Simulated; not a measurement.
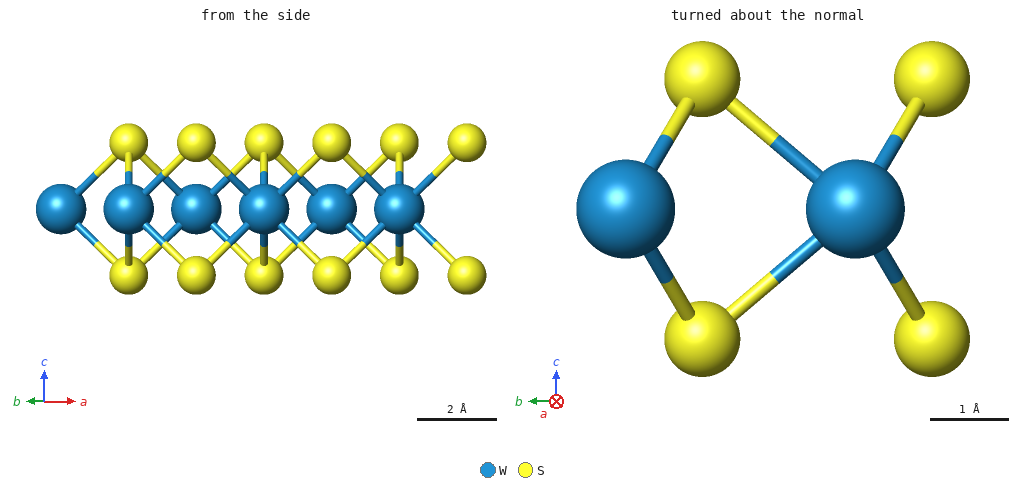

A ball-and-stick picture of a periodic sheet, seen from the side and turned about the normal. The surface normal points up in side views; the vacuum is left out. 3×2 cells are drawn in the plane, with atoms at the edges repeated.

The cell holds 1 W, 2 S.

### Are the two faces alike, and what ends them?

The top face ends in S, the bottom face in S. The two faces are alike.

### Estimate the thickness.

About 3.4 Å from the lowest to the highest atom.

### Write the layer sequence, upper face first.

Three planes: S / W / S.

### Give the coordination of the atoms.

Each W has six S in a trigonal prismatic arrangement at about 2.6 Å. Each S has three W in a trigonal pyramidal arrangement at about 2.6 Å. Not all metal-metal contacts are counted. The bonds build WS2 layers parallel to the surface.

Starting structure: a structure listed in the Materials Project. The cell was then strained or its atoms displaced on purpose. The program was used for an electronic-structure calculation on it.

At this level of theory the run's own cell isn't at rest (stretched, at -9 GPa and forces up to 3.0 eV/Å), so its distances can differ from those at equilibrium, the more so the softer the solid.

Time and hardware: the PBEsol single point behind this (3 atoms in its input) needed 16 s on one thread of Intel Xeon at 2.5 GHz (Skylake/Cascade Lake), with a peak memory of 0.44 GiB. Command: `dft run input.yaml --threads 1 --pin off --max-ram 2560MiB --backend cpu --events-out ev --progress --plain --runs-dir out`. The host was shared, and the program was a development build.
